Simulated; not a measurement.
# V_C (0) in a 60-atom cell of K2PdC2 (P-3m1)

One charge state (0) of a vacancy in K2PdC2 (P-3m1), run in a cell of 60 host atoms with 1 C taken out.

Main program and level: unnamed code; plane-wave PAW DFT, PBEsol; relaxation and single points of a defect supercell.

**1. The structure**

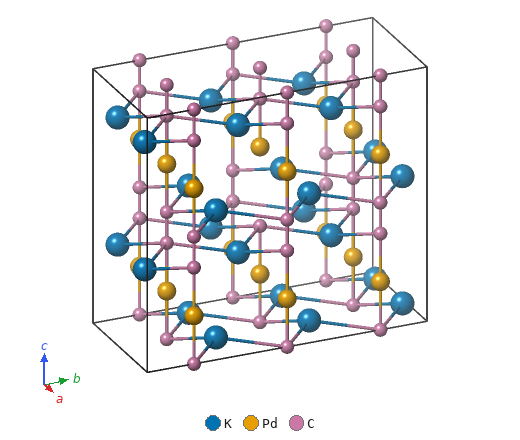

Start, viewed slightly off an axis; potassium blue, palladium orange, carbon pink. Some periodic images of atoms are drawn too.

The cell holds 59 atoms: 24 K, 12 Pd and 23 C. Cell: a = 10.174 Å, b = 15.261 Å, c = 10.454 Å, α = 90.0°, β = 90.0°, γ = 120.0°. It derives from K2PdC2 (space group P-3m1). Nearest the centre at fractional (0.500, 0.667, 0.311): C54 at 1.27 Å, Pd57 at 1.98 Å, K21 at 2.98 Å, K11 at 2.98 Å, K51 at 2.98 Å, Pd53 at 3.25 Å, K42 at 3.44 Å, K52 at 3.44 Å.

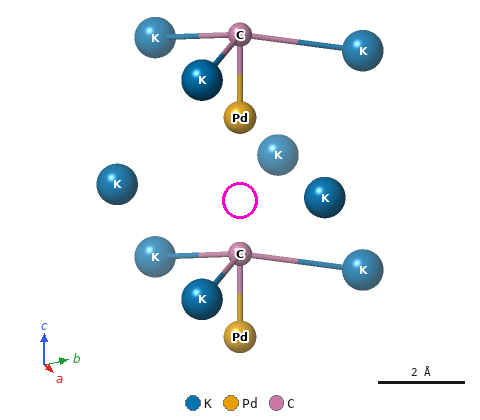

The atoms within 5 Å of the centre. A ring marks the centre wherever it is empty. Bonds to atoms that aren't drawn are left out.

As a file:

```xyz
59
Lattice="10.1739 0.0000 0.0000 -7.6304 13.2163 0.0000 0.0000 0.0000 10.4545" Properties=species:S:1:pos:R:3 pbc="T T T"
K     2.5435    1.4685    3.7628
K     0.0000    2.9369    1.4645
Pd    0.0000    0.0000    0.0000
C     0.0000    0.0000    3.2486
C     0.0000    0.0000    1.9786
K     2.5435    1.4685    8.9900
K     0.0000    2.9369    6.6917
Pd    0.0000    0.0000    5.2272
C     0.0000    0.0000    8.4759
C     0.0000    0.0000    7.2059
K     0.0000    5.8739    3.7628
K    -2.5435    7.3424    1.4645
Pd   -2.5435    4.4054    0.0000
C    -2.5435    4.4054    3.2486
C    -2.5435    4.4054    1.9786
K     0.0000    5.8739    8.9900
K    -2.5435    7.3424    6.6917
Pd   -2.5435    4.4054    5.2272
C    -2.5435    4.4054    8.4759
C    -2.5435    4.4054    7.2059
K    -2.5435   10.2793    3.7628
K    -5.0869   11.7478    1.4645
Pd   -5.0869    8.8108    0.0000
C    -5.0869    8.8108    3.2486
C    -5.0869    8.8108    1.9786
K    -2.5435   10.2793    8.9900
K    -5.0869   11.7478    6.6917
Pd   -5.0869    8.8108    5.2272
C    -5.0869    8.8108    8.4759
C    -5.0869    8.8108    7.2059
K     7.6304    1.4685    3.7628
K     5.0869    2.9369    1.4645
Pd    5.0869    0.0000    0.0000
C     5.0869    0.0000    3.2486
C     5.0869    0.0000    1.9786
K     7.6304    1.4685    8.9900
K     5.0869    2.9369    6.6917
Pd    5.0869    0.0000    5.2272
C     5.0869    0.0000    8.4759
C     5.0869    0.0000    7.2059
K     5.0869    5.8739    3.7628
K     2.5435    7.3424    1.4645
Pd    2.5435    4.4054    0.0000
C     2.5435    4.4054    3.2486
C     2.5435    4.4054    1.9786
K     5.0869    5.8739    8.9900
K     2.5435    7.3424    6.6917
Pd    2.5435    4.4054    5.2272
C     2.5435    4.4054    8.4759
C     2.5435    4.4054    7.2059
K     2.5435   10.2793    3.7628
K     0.0000   11.7478    1.4645
Pd    0.0000    8.8108    0.0000
C     0.0000    8.8108    1.9786
K     2.5435   10.2793    8.9900
K     0.0000   11.7478    6.6917
Pd    0.0000    8.8108    5.2272
C     0.0000    8.8108    8.4759
C     0.0000    8.8108    7.2059
```

The host's dielectric constants go in as inputs: (3.61, 3.61, 9.37) for the electrons alone, (6.18, 6.18, 20.91) with the ions, computed on the host (DFPT, PBEsol).

The cell's shortest repeat is 10.2 Å.

**2. Relaxing the atoms, PBEsol**

The atoms start from small random displacements. Forces are taken at one point at (¼, ¼, ¼).

The input, q0.relax/input.yaml:

```yaml
crystal:
  lattice:
    - [5.08693796, -3.0e-08, 0.0]
    - [-2.54346896, 4.40541752, 0.0]
    - [0.0, 0.0, 5.22724603]
  atoms:
    - { symbol: K, position: [0.66666667, 0.33333333, 0.71983697] }
    - { symbol: K, position: [0.33333333, 0.66666667, 0.28016303] }
    - { symbol: Pd, position: [0.0, 0.0, 0.0] }
    - { symbol: C, position: [0.0, 0.0, 0.62147987] }
    - { symbol: C, position: [0.0, 0.0, 0.37852013] }
  supercell: [2, 3, 2]
  defects: [{ vacancy: 53 }]
basis:
  ecutwfc: 420
  xc_grid: 2
hamiltonian:
  xc: pbesol
kpoints:
  mp_grid: { grid: [1, 1, 1], shift: [0.25, 0.25, 0.25] }
scf:
  occupations: { method: fixed }
  max_iter: 100
output:
  forces: true
  charged_corrections: { epsilon: [3.61, 3.61, 9.37], static_epsilon: [6.18, 6.18, 20.91] }
relax:
  f_tol: 0.02
  max_steps: 80
  random_displacement: { seed: 362 }
checkpoint:
  write: "../q0.relax.run"
  compress: false
  write_wavefunctions: true
  write_every: 100000
```

Command:

```console
> dft run input.yaml --threads 4 --pin off --max-ram 6594MiB --backend cpu --events-out ev --progress --plain --runs-dir out
```

Numbers of over 12 decimals in the logs are rounded to 6 here.

Log:

```text
[... repeated set-up lines and file paths are left out, and long positions are rounded to six places ...]
Engine: dft, aarch64-unknown-linux-gnu
Pseudopotentials: kind: paw
Pseudopotential: K, paw, valence charge 9, recommended cutoff 420 eV (normal), K.paw
Pseudopotential: Pd, paw, valence charge 18, recommended cutoff 420 eV (normal), Pd.paw
Pseudopotential: C, paw, valence charge 4, recommended cutoff 420 eV (normal), C.paw
Functional definition: PBEsol
  exchange = pbesol_x
  correlation = pbesol_c
Crystal: 59 atoms, lattice volume = 1405.716 Å³
Basis set: ecut = 420 eV, 27449 PW (Γ), exchange–correlation on 144×216×144 points (8 copies of the dense FFT grid, shifted against one another)
Bands: 321, of which v1, the nominal top of the filled ones, is band 262 counted from 1 (261 counted from 0)
Symmetry: 1 space group operations
k-points: 1
Non-local potential: K, projectors of the file, l = 0: 3, l = 1: 2, l = 2: 2
Non-local potential: Pd, projectors of the file, l = 0: 2, l = 1: 2, l = 2: 2, l = 3: 1
Non-local potential: C, projectors of the file, l = 0: 2, l = 1: 2, l = 2: 1
PAW form: soft (Blöchl's): semilocal exchange-correlation on the pseudo side does not see the compensation charge
PAW frozen core: K, regenerated for the run's functional, and the local potential with it (the file was generated under x = pbe(κ = 0.804, μ = 0.219515), c = pbe(β = 0.066725))
PAW frozen core: Pd, regenerated for the run's functional, and the local potential with it (the file was generated under x = pbe(κ = 0.804, μ = 0.219515), c = pbe(β = 0.066725))
PAW frozen core: C, regenerated for the run's functional, and the local potential with it (the file was generated under x = pbe(κ = 0.804, μ = 0.219515), c = pbe(β = 0.066725))
PAW one-centre angular grid: K, 110 points (default); XC on 64 Gauss nodes
PAW one-centre angular grid: Pd, 590 points (default); XC on 64 Gauss nodes
PAW one-centre angular grid: C, 110 points (default); XC on 64 Gauss nodes
Initial density: superposition of atomic densities (neutral atoms: chi_scale 0, normalization atom), corrected by the library's trained network
Initial wavefunctions: pseudopotential atomic-orbital guess
Functional: x = pbesol(κ = 0.804, μ = 0.123457), c = pbesol(β = 0.046)
SCF iter   1: F=—  HF=-124927.715383 eV  |F-HF|=—  |Δ(HF+E_count)|=         —  Δρ=9.63e-3  dr2=1.53e0  ethr=1.77e-3  ⟨swp⟩=4.0  Hψ=1049  notcnv=0  defer=54
preconditioner: auto → Resta (q_TF=auto, 2.315 Å⁻¹)  ε∞=4.0  [insulator: Δε(μ)=0.050 eV  Ē_g=11.164 eV  n_scr=300 (ndim 8)  ℏωp=19.3 eV  f_vac=0.143  ε∞_Penn≈4.0]
SCF iter   2: F=—  HF=-124927.593960 eV  |F-HF|=—  |Δ(HF+E_count)|=   1.21e-1  Δρ=1.18e-2  dr2=1.25e0  ethr=2.91e-4  ⟨swp⟩=3.0  Hψ=460  notcnv=0  defer=57
SCF iter   3: F=—  HF=-124927.458571 eV  |F-HF|=—  |Δ(HF+E_count)|=   1.35e-1  Δρ=7.00e-3  dr2=4.53e-1  ethr=2.38e-4  ⟨swp⟩=2.0  Hψ=375  notcnv=0  defer=56
SCF iter   4: F=—  HF=-124927.461491 eV  |F-HF|=—  |Δ(HF+E_count)|=   2.92e-3  Δρ=9.09e-3  dr2=7.24e-1  ethr=8.65e-5  ⟨swp⟩=2.0  Hψ=351  notcnv=0  defer=54
SCF iter   5: F=—  HF=-124927.438005 eV  |F-HF|=—  |Δ(HF+E_count)|=   2.35e-2  Δρ=7.23e-3  dr2=4.58e-1  ethr=8.65e-5  ⟨swp⟩=1.0  Hψ=267  notcnv=0  defer=54
SCF iter   6: F=—  HF=-124927.446995 eV  |F-HF|=—  |Δ(HF+E_count)|=   8.99e-3  Δρ=6.91e-3  dr2=4.15e-1  ethr=8.65e-5  ⟨swp⟩=1.0  Hψ=267  notcnv=0  defer=54
SCF iter   7: F=—  HF=-124927.442590 eV  |F-HF|=—  |Δ(HF+E_count)|=   4.40e-3  Δρ=7.23e-3  dr2=4.52e-1  ethr=7.92e-5  ⟨swp⟩=1.0  Hψ=267  notcnv=0  defer=54
SCF iter   8: F=—  HF=-124927.451145 eV  |F-HF|=—  |Δ(HF+E_count)|=   8.55e-3  Δρ=6.86e-3  dr2=4.08e-1  ethr=7.92e-5  ⟨swp⟩=1.0  Hψ=267  notcnv=0  defer=54
SCF iter   9: F=—  HF=-124927.439251 eV  |F-HF|=—  |Δ(HF+E_count)|=   1.19e-2  Δρ=6.43e-3  dr2=3.63e-1  ethr=7.79e-5  ⟨swp⟩=1.0  Hψ=267  notcnv=0  defer=54
SCF iter  10: F=—  HF=-124927.448369 eV  |F-HF|=—  |Δ(HF+E_count)|=   9.12e-3  Δρ=8.80e-3  dr2=6.73e-1  ethr=6.93e-5  ⟨swp⟩=1.0  Hψ=267  notcnv=0  defer=54
SCF iter  11: F=—  HF=-124927.440576 eV  |F-HF|=—  |Δ(HF+E_count)|=   7.79e-3  Δρ=8.44e-3  dr2=6.23e-1  ethr=6.93e-5  ⟨swp⟩=1.0  Hψ=267  notcnv=0  defer=54
SCF iter  12: F=—  HF=-124927.445259 eV  |F-HF|=—  |Δ(HF+E_count)|=   4.68e-3  Δρ=6.70e-3  dr2=3.92e-1  ethr=6.93e-5  ⟨swp⟩=1.0  Hψ=267  notcnv=0  defer=54
SCF iter  13: F=—  HF=-124927.442877 eV  |F-HF|=—  |Δ(HF+E_count)|=   2.38e-3  Δρ=6.66e-3  dr2=3.88e-1  ethr=6.93e-5  ⟨swp⟩=1.0  Hψ=267  notcnv=0  defer=54
SCF iter  14: F=—  HF=-124927.440927 eV  |F-HF|=—  |Δ(HF+E_count)|=   1.95e-3  Δρ=6.56e-3  dr2=3.78e-1  ethr=6.93e-5  ⟨swp⟩=1.0  Hψ=267  notcnv=0  defer=54
SCF iter  15: F=—  HF=-124927.439997 eV  |F-HF|=—  |Δ(HF+E_count)|=   9.30e-4  Δρ=6.45e-3  dr2=3.65e-1  ethr=6.93e-5  ⟨swp⟩=1.0  Hψ=267  notcnv=0  defer=54
SCF iter  16: F=—  HF=-124927.438287 eV  |F-HF|=—  |Δ(HF+E_count)|=   1.71e-3  Δρ=4.59e-3  dr2=1.85e-1  ethr=6.93e-5  ⟨swp⟩=1.0  Hψ=267  notcnv=0  defer=54
SCF iter  17: F=—  HF=-124927.439219 eV  |F-HF|=—  |Δ(HF+E_count)|=   9.31e-4  Δρ=8.07e-3  dr2=5.70e-1  ethr=3.54e-5  ⟨swp⟩=1.0  Hψ=267  notcnv=0  defer=54  recentre
SCF iter  18: F=—  HF=-124927.438346 eV  |F-HF|=—  |Δ(HF+E_count)|=   8.73e-4  Δρ=6.24e-3  dr2=3.41e-1  ethr=3.54e-5  ⟨swp⟩=1.0  Hψ=267  notcnv=0  defer=54
SCF iter  19: F=—  HF=-124927.438551 eV  |F-HF|=—  |Δ(HF+E_count)|=   2.05e-4  Δρ=5.70e-3  dr2=2.86e-1  ethr=3.54e-5  ⟨swp⟩=1.0  Hψ=267  notcnv=0  defer=54
SCF iter  20: F=—  HF=-124927.440319 eV  |F-HF|=—  |Δ(HF+E_count)|=   1.77e-3  Δρ=8.43e-3  dr2=6.22e-1  ethr=3.54e-5  ⟨swp⟩=1.0  Hψ=267  notcnv=0  defer=54
SCF iter  21: F=—  HF=-124927.438234 eV  |F-HF|=—  |Δ(HF+E_count)|=   2.08e-3  Δρ=5.35e-3  dr2=2.50e-1  ethr=3.54e-5  ⟨swp⟩=1.0  Hψ=267  notcnv=0  defer=54
SCF iter  22: F=—  HF=-124927.438055 eV  |F-HF|=—  |Δ(HF+E_count)|=   1.79e-4  Δρ=7.49e-4  dr2=4.87e-3  ethr=3.54e-5  ⟨swp⟩=1.0  Hψ=267  notcnv=0  defer=54
SCF iter  23: F=—  HF=-124927.439047 eV  |F-HF|=—  |Δ(HF+E_count)|=   9.92e-4  Δρ=1.60e-4  dr2=2.64e-4  ethr=9.29e-7  ⟨swp⟩=1.0  Hψ=267  notcnv=0  defer=54
SCF iter  24: F=—  HF=-124927.439073 eV  |F-HF|=—  |Δ(HF+E_count)|=   2.58e-5  Δρ=2.41e-3  dr2=5.03e-2  ethr=5.04e-8  ⟨swp⟩=1.0  Hψ=267  notcnv=0  defer=54
SCF iter  25: F=—  HF=-124927.439216 eV  |F-HF|=—  |Δ(HF+E_count)|=   1.43e-4  Δρ=5.34e-3  dr2=2.49e-1  ethr=5.04e-8  ⟨swp⟩=1.0  Hψ=267  notcnv=0  defer=54  recentre
SCF iter  26: F=—  HF=-124927.439221 eV  |F-HF|=—  |Δ(HF+E_count)|=   4.80e-6  Δρ=5.51e-3  dr2=2.65e-1  ethr=5.04e-8  ⟨swp⟩=1.0  Hψ=267  notcnv=0  defer=54
[...]
SCF iter  42: F=-124927.439000 eV  HF=-124927.439002 eV  |F-HF|=2.05e-6  |Δ(HF+E_count)|=   7.10e-8  Δρ=2.25e-5  dr2=4.37e-6  ethr=1.91e-9  ⟨swp⟩=1.0  Hψ=592  notcnv=0
SCF 1 converged in 42 iterations: F = -124927.439000 eV  dr2 = 4.37e-6
  greatest PAW one-centre occupation: 0.999 electrons in one spin orbital (limit 2), on the Pd atom at site 56 (counted from 0), in its partial waves of l = 0
relax step   1: F+E_penalty+E_count = -124927.43899956 eV  Δ(F+E_penalty+E_count) = +0.000e0 eV  max|allowed force component| = 1.239e1 eV/Å  Δτ_max = 0.0000 Å  (42 SCF iters, dr2 threshold 1.00e-5 eV, accepted)
[... the SCF cycles and remarks between the steps are left out from here to the last step ...]
relax step   2: F+E_penalty+E_count = -124930.29657549 eV  Δ(F+E_penalty+E_count) = -2.858e0 eV  max|allowed force component| = 2.411e0 eV/Å  Δτ_max = 0.1187 Å  (20 SCF iters, dr2 threshold 1.00e-4 eV, accepted)
relax step   3: F+E_penalty+E_count = -124930.57946855 eV  Δ(F+E_penalty+E_count) = -2.829e-1 eV  max|allowed force component| = 3.040e-1 eV/Å  Δτ_max = 0.1050 Å  (16 SCF iters, dr2 threshold 1.00e-4 eV, accepted)
relax step   4: F+E_penalty+E_count = -124930.58735489 eV  Δ(F+E_penalty+E_count) = -7.886e-3 eV  max|allowed force component| = 9.820e-2 eV/Å  Δτ_max = 0.0489 Å  (33 SCF iters, dr2 threshold 5.77e-6 eV, accepted)
relax step   5: F+E_penalty+E_count = -124930.58928492 eV  Δ(F+E_penalty+E_count) = -1.930e-3 eV  max|allowed force component| = 5.718e-2 eV/Å  Δτ_max = 0.0418 Å  (29 SCF iters, dr2 threshold 6.03e-7 eV, accepted)
SCF iter   1: F=—  HF=-124930.591423 eV  |F-HF|=—  |Δ(HF+E_count)|=         —  Δρ=1.38e-3  dr2=1.85e-2  ethr=5.62e-5  ⟨swp⟩=5.0  Hψ=573  notcnv=0  defer=57
SCF iter   2: F=—  HF=-124930.607834 eV  |F-HF|=—  |Δ(HF+E_count)|=   1.64e-2  Δρ=7.72e-3  dr2=4.98e-1  ethr=3.52e-6  ⟨swp⟩=2.0  Hψ=601  notcnv=0  defer=56
SCF iter   3: F=—  HF=-124930.592269 eV  |F-HF|=—  |Δ(HF+E_count)|=   1.56e-2  Δρ=7.04e-3  dr2=4.19e-1  ethr=3.52e-6  ⟨swp⟩=2.0  Hψ=375  notcnv=0  defer=54
SCF iter   4: F=—  HF=-124930.590341 eV  |F-HF|=—  |Δ(HF+E_count)|=   1.93e-3  Δρ=5.83e-3  dr2=2.89e-1  ethr=3.52e-6  ⟨swp⟩=1.0  Hψ=267  notcnv=0  defer=54
SCF iter   5: F=—  HF=-124930.593533 eV  |F-HF|=—  |Δ(HF+E_count)|=   3.19e-3  Δρ=6.96e-3  dr2=4.11e-1  ethr=3.52e-6  ⟨swp⟩=1.0  Hψ=267  notcnv=0  defer=54
SCF iter   6: F=—  HF=-124930.589030 eV  |F-HF|=—  |Δ(HF+E_count)|=   4.50e-3  Δρ=2.44e-3  dr2=5.10e-2  ethr=3.52e-6  ⟨swp⟩=1.0  Hψ=267  notcnv=0  defer=54
SCF iter   7: F=—  HF=-124930.588955 eV  |F-HF|=—  |Δ(HF+E_count)|=   7.48e-5  Δρ=2.20e-3  dr2=4.10e-2  ethr=3.52e-6  ⟨swp⟩=1.0  Hψ=267  notcnv=0  defer=54
SCF iter   8: F=—  HF=-124930.589666 eV  |F-HF|=—  |Δ(HF+E_count)|=   7.11e-4  Δρ=4.97e-3  dr2=2.11e-1  ethr=3.52e-6  ⟨swp⟩=1.0  Hψ=267  notcnv=0  defer=54  recentre
SCF iter   9: F=—  HF=-124930.589004 eV  |F-HF|=—  |Δ(HF+E_count)|=   6.62e-4  Δρ=2.86e-3  dr2=6.96e-2  ethr=3.52e-6  ⟨swp⟩=1.0  Hψ=267  notcnv=0  defer=54
SCF iter  10: F=—  HF=-124930.589207 eV  |F-HF|=—  |Δ(HF+E_count)|=   2.03e-4  Δρ=3.82e-3  dr2=1.24e-1  ethr=3.52e-6  ⟨swp⟩=1.0  Hψ=267  notcnv=0  defer=54
SCF iter  11: F=—  HF=-124930.588829 eV  |F-HF|=—  |Δ(HF+E_count)|=   3.78e-4  Δρ=1.64e-4  dr2=2.33e-4  ethr=3.52e-6  ⟨swp⟩=1.0  Hψ=267  notcnv=0  defer=54
SCF iter  12: F=—  HF=-124930.588921 eV  |F-HF|=—  |Δ(HF+E_count)|=   9.25e-5  Δρ=7.19e-5  dr2=4.53e-5  ethr=4.46e-8  ⟨swp⟩=1.0  Hψ=267  notcnv=0  defer=54
SCF iter  13: F=—  HF=-124930.589803 eV  |F-HF|=—  |Δ(HF+E_count)|=   8.81e-4  Δρ=4.24e-4  dr2=1.54e-3  ethr=8.65e-9  ⟨swp⟩=1.0  Hψ=267  notcnv=0  defer=54
SCF iter  14: F=—  HF=-124930.589800 eV  |F-HF|=—  |Δ(HF+E_count)|=   2.41e-6  Δρ=2.34e-4  dr2=4.72e-4  ethr=8.65e-9  ⟨swp⟩=1.0  Hψ=267  notcnv=0  defer=54
SCF iter  15: F=—  HF=-124930.589799 eV  |F-HF|=—  |Δ(HF+E_count)|=   1.02e-6  Δρ=7.97e-5  dr2=5.49e-5  ethr=8.65e-9  ⟨swp⟩=1.0  Hψ=267  notcnv=0  defer=54
SCF iter  16: F=—  HF=-124930.589799 eV  |F-HF|=—  |Δ(HF+E_count)|=   1.24e-7  Δρ=2.78e-5  dr2=6.75e-6  ethr=8.65e-9  ⟨swp⟩=1.0  Hψ=267  notcnv=0  defer=54
SCF iter  17: F=—  HF=-124930.589799 eV  |F-HF|=—  |Δ(HF+E_count)|=   8.61e-9  Δρ=1.19e-5  dr2=1.25e-6  ethr=1.29e-9  ⟨swp⟩=1.0  Hψ=267  notcnv=0  defer=54
SCF iter  18: F=-124930.589799 eV  HF=-124930.589799 eV  |F-HF|=1.31e-10  |Δ(HF+E_count)|=   1.59e-9  Δρ=4.55e-7  dr2=3.01e-9  ethr=1.91e-11  ⟨swp⟩=2.0  Hψ=856  notcnv=0
SCF 6 converged in 18 iterations: F = -124930.589799 eV  dr2 = 3.01e-9
relax step   6: F+E_penalty+E_count = -124930.58979915 eV  Δ(F+E_penalty+E_count) = -5.142e-4 eV  max|allowed force component| = 1.816e-2 eV/Å  Δτ_max = 0.0165 Å  (18 SCF iters, accepted)
NSCF: frozen V_eff on 1 k-points
the band table was solved once a step of the walk had ended and its energy, with any forces and stress, was formed, with the checks that follow a solve (1398 applications of the Hamiltonian). They found nothing against the state; [...]
SCF converged after 18 iterations
Free energy (F): -124930.589799 eV
Harris-Foulkes:  -124930.589799 eV  (|F-HF|=1.31e-10)
Internal energy: -124930.589799 eV  (E = F + TS)
E sigma→0 (E₀):  -124930.589799 eV
Fermi energy:    5.750366 eV
--- Per-component energies (eV) ---
  E_band       = -7019.462588
  E_kinetic    = 14260.331195
  E_local      = -58347.077847  (includes V_loc(G=0)·N_el)
  E_nonlocal   = 3585.902241
  E_hartree    = 23045.993232
  E_xc         = -6288.005841
  E_vxc        = -7792.394211  (∫ρ·V_xc dr)
  E_paw        = -64689.708056  (= ΣΔE_a)
  E_vpaw       = -4818.212812  (= ΣTr[D̂ρ^β])
  E_aug_tail   = 0.002543  (compensation charges beyond the density's cutoff)
  E_ewald      = -36504.732110
  E_core_change = 6.704845  (= ΣΔE_core)
  E_smearing   = -0.000000  (= −TS)
  E_closure    = 0.000000  (closes the sum)
  Σ components = -124930.589799   (vs F -124930.589799, Δ=0.00e0)
--- Forces (eV/Å), atoms counted from 1 ---
  atom   1  K     -0.00034646    -0.00006181    -0.00044972
  atom   2  K     -0.00002323     0.00030801     0.00022645
  [... 8 atoms left out ...]
  atom  11  K      0.00022662    -0.00052391    -0.00059221
  atom  12  K     -0.00251378    -0.00137214    -0.00043848
  [... 8 atoms left out ...]
  atom  21  K      0.00034867    -0.00000543    -0.00125039
  [... 20 atoms left out ...]
  atom  42  K      0.00053057     0.00050496    -0.00038546
  [... 8 atoms left out ...]
  atom  51  K      0.00047843     0.00071737     0.00027364
  atom  52  K     -0.00044785     0.00153313     0.00044440
  atom  53  Pd     0.00398673    -0.00320469    -0.01816140
  atom  54  C     -0.00332266     0.00117555     0.01156788
  [... 2 atoms left out ...]
  atom  57  Pd     0.00302812     0.00058391     0.00973376
  [... 1 atom left out ...]
  atom  59  C     -0.00323608    -0.00383889    -0.00565212
  max |Σ_I F_I| component: 2.61e-5 eV/Å
--- Band table (eV) ---
  k-point 0: bands = ["-78.6401", "-78.1189", "-78.1119", "-78.1098", [... 313 left out ...] "10.7119", "10.7470", "10.7686", "10.7831"]
--- Relaxed structure (6 steps of the walk, 6 accepted, 0 SCFs on fresh bases) ---
  F+E_penalty+E_count = -124930.58979915 eV   max|allowed force component| = 1.816e-2 eV/Å
  atoms:
    - { symbol: K, position: [0.332153, 0.110931, 0.358910] }
    - { symbol: K, position: [0.165758, 0.222079, 0.140276] }
    [... 8 atoms left out ...]
    - { symbol: K, position: [0.336894, 0.450548, 0.351452] }
    - { symbol: K, position: [0.158046, 0.552126, 0.140151] }
    [... 8 atoms left out ...]
    - { symbol: K, position: [0.336807, 0.774188, 0.350222] }
    [... 20 atoms left out ...]
    - { symbol: K, position: [0.669200, 0.552420, 0.140128] }
    [... 8 atoms left out ...]
    - { symbol: K, position: [0.822790, 0.774443, 0.350092] }
    - { symbol: K, position: [0.670226, 0.894671, 0.140130] }
    - { symbol: Pd, position: [0.499321, 0.666749, 0.026332] }
    - { symbol: C, position: [0.499710, 0.667204, 0.211038] }
    [... 2 atoms left out ...]
    - { symbol: Pd, position: [0.498963, 0.666530, 0.501162] }
    [... 1 atom left out ...]
    - { symbol: C, position: [0.499389, 0.666856, 0.694039] }
```

It took 3.4 min on 4 threads of Arm Neoverse V2, shared host; peak memory 2.6 GiB.

[end of part 1 of 2]

[Logs are printed without paths, hosts, clocks, repeated set-up lines and the standing remarks that a program may print on its own settings, such as how far it seeks lower states.]

[Hosts, paths, dates, database ids (printed as entryN), source tags and the programs' standing remarks are cut or masked in the printed files.]

[A defect's name tells the site on which it was built; relaxed atoms can leave that site.]

[For some hosts the program warned that the k-mesh of the response run may be too coarse for force constants and the static dielectric constant; such warnings are not shown here.]
